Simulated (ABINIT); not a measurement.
# Band structure of TlCl

TlCl (space group Cmcm, No. 63), with a = 4.271 Å, b = 12.222 Å and c = 4.717 Å. The bands below were computed with LDA in ABINIT (a plane-wave cutoff of 925 eV). Dots are the computed points. Zero is the top of the valence band.

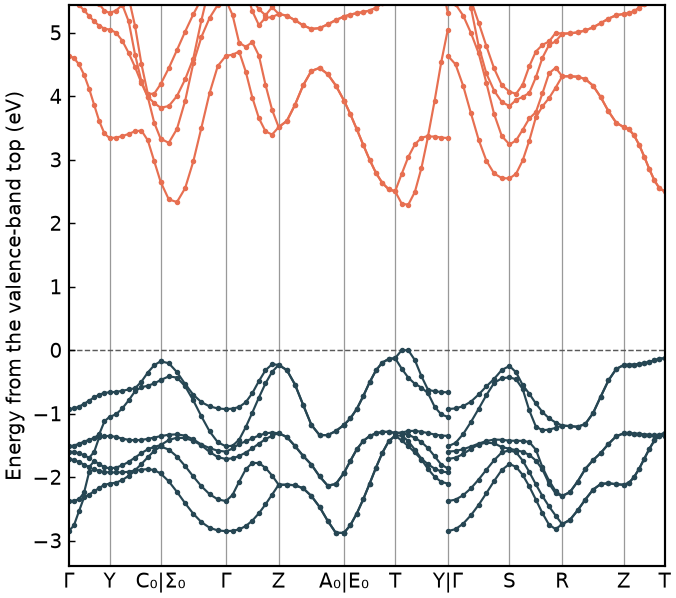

**Where on the path does the valence band peak?** Between T and Y (about 25 % of the way from T).

**Where is the bottom of the conduction band?** Between T and Y (about 25 % of the way from T).

**Is the gap on this path direct, and how large is it?** Direct, 2.29 eV.

LDA as a rule gives too small a gap, so the measured one is probably larger. Spin–orbit coupling is left out; with Tl in the crystal it would split and shift some of these bands, gaps included. This is not the usual form of TlCl, which has the space group Pm3̄m.

Wall times in the study that this comes from, which may hold more runs than are used here (ABINIT, LDA, TlCl, 4 atoms, cutoff 34 Ha), all on 8 MPI ranks of Arm Neoverse V2, shared host:

| run | k-mesh | wall time |
| --- | --- | --- |
| SCF | 6×6×4 | 72 s |
| bands | – | 67 s |

Each time is that of one step. Some steps read the files of earlier runs, which need not all be listed here.
